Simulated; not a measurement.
# Atoms in KCaF₃

KCaF₃, tetragonal, space group P4/mbm (No. 127), a = 6.098 Å and c = 4.441 Å. Cell and atoms were relaxed with PBEsol.

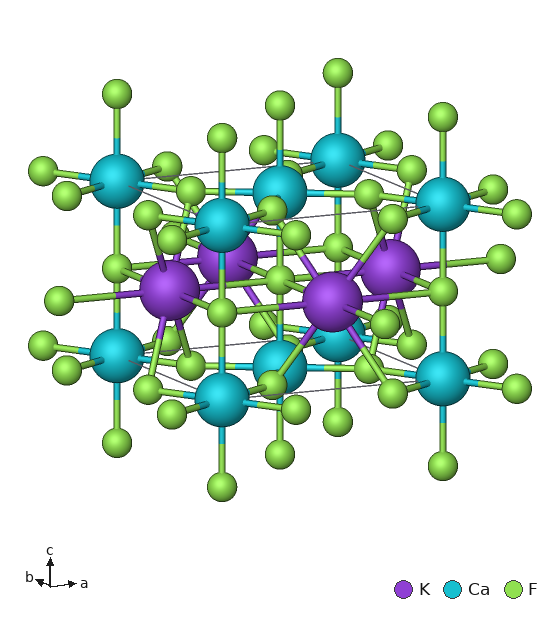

Atoms beyond the cell are drawn where they complete the neighbours of those inside.

Each K has eight F neighbours, four at 2.73 Å and four at 3.05 Å. Around each Ca lie six F, at the corners of an octahedron, 2.22–2.23 Å away. The CaF₆ octahedra share corners with one another. The bonds link all atoms into one three-dimensional net.

The conventional cell holds 2 formula units in 165.1 Å³, which makes a density of 2.74 g/cm³. The run says nothing on whether this crystal structure is the stable one.

Measured cost: 16 s on 4 threads of Arm Neoverse V1, shared host (cell relaxation, PBEsol, KCaF3, 10 atoms, k-mesh 4×4×6, cutoff 420 eV).
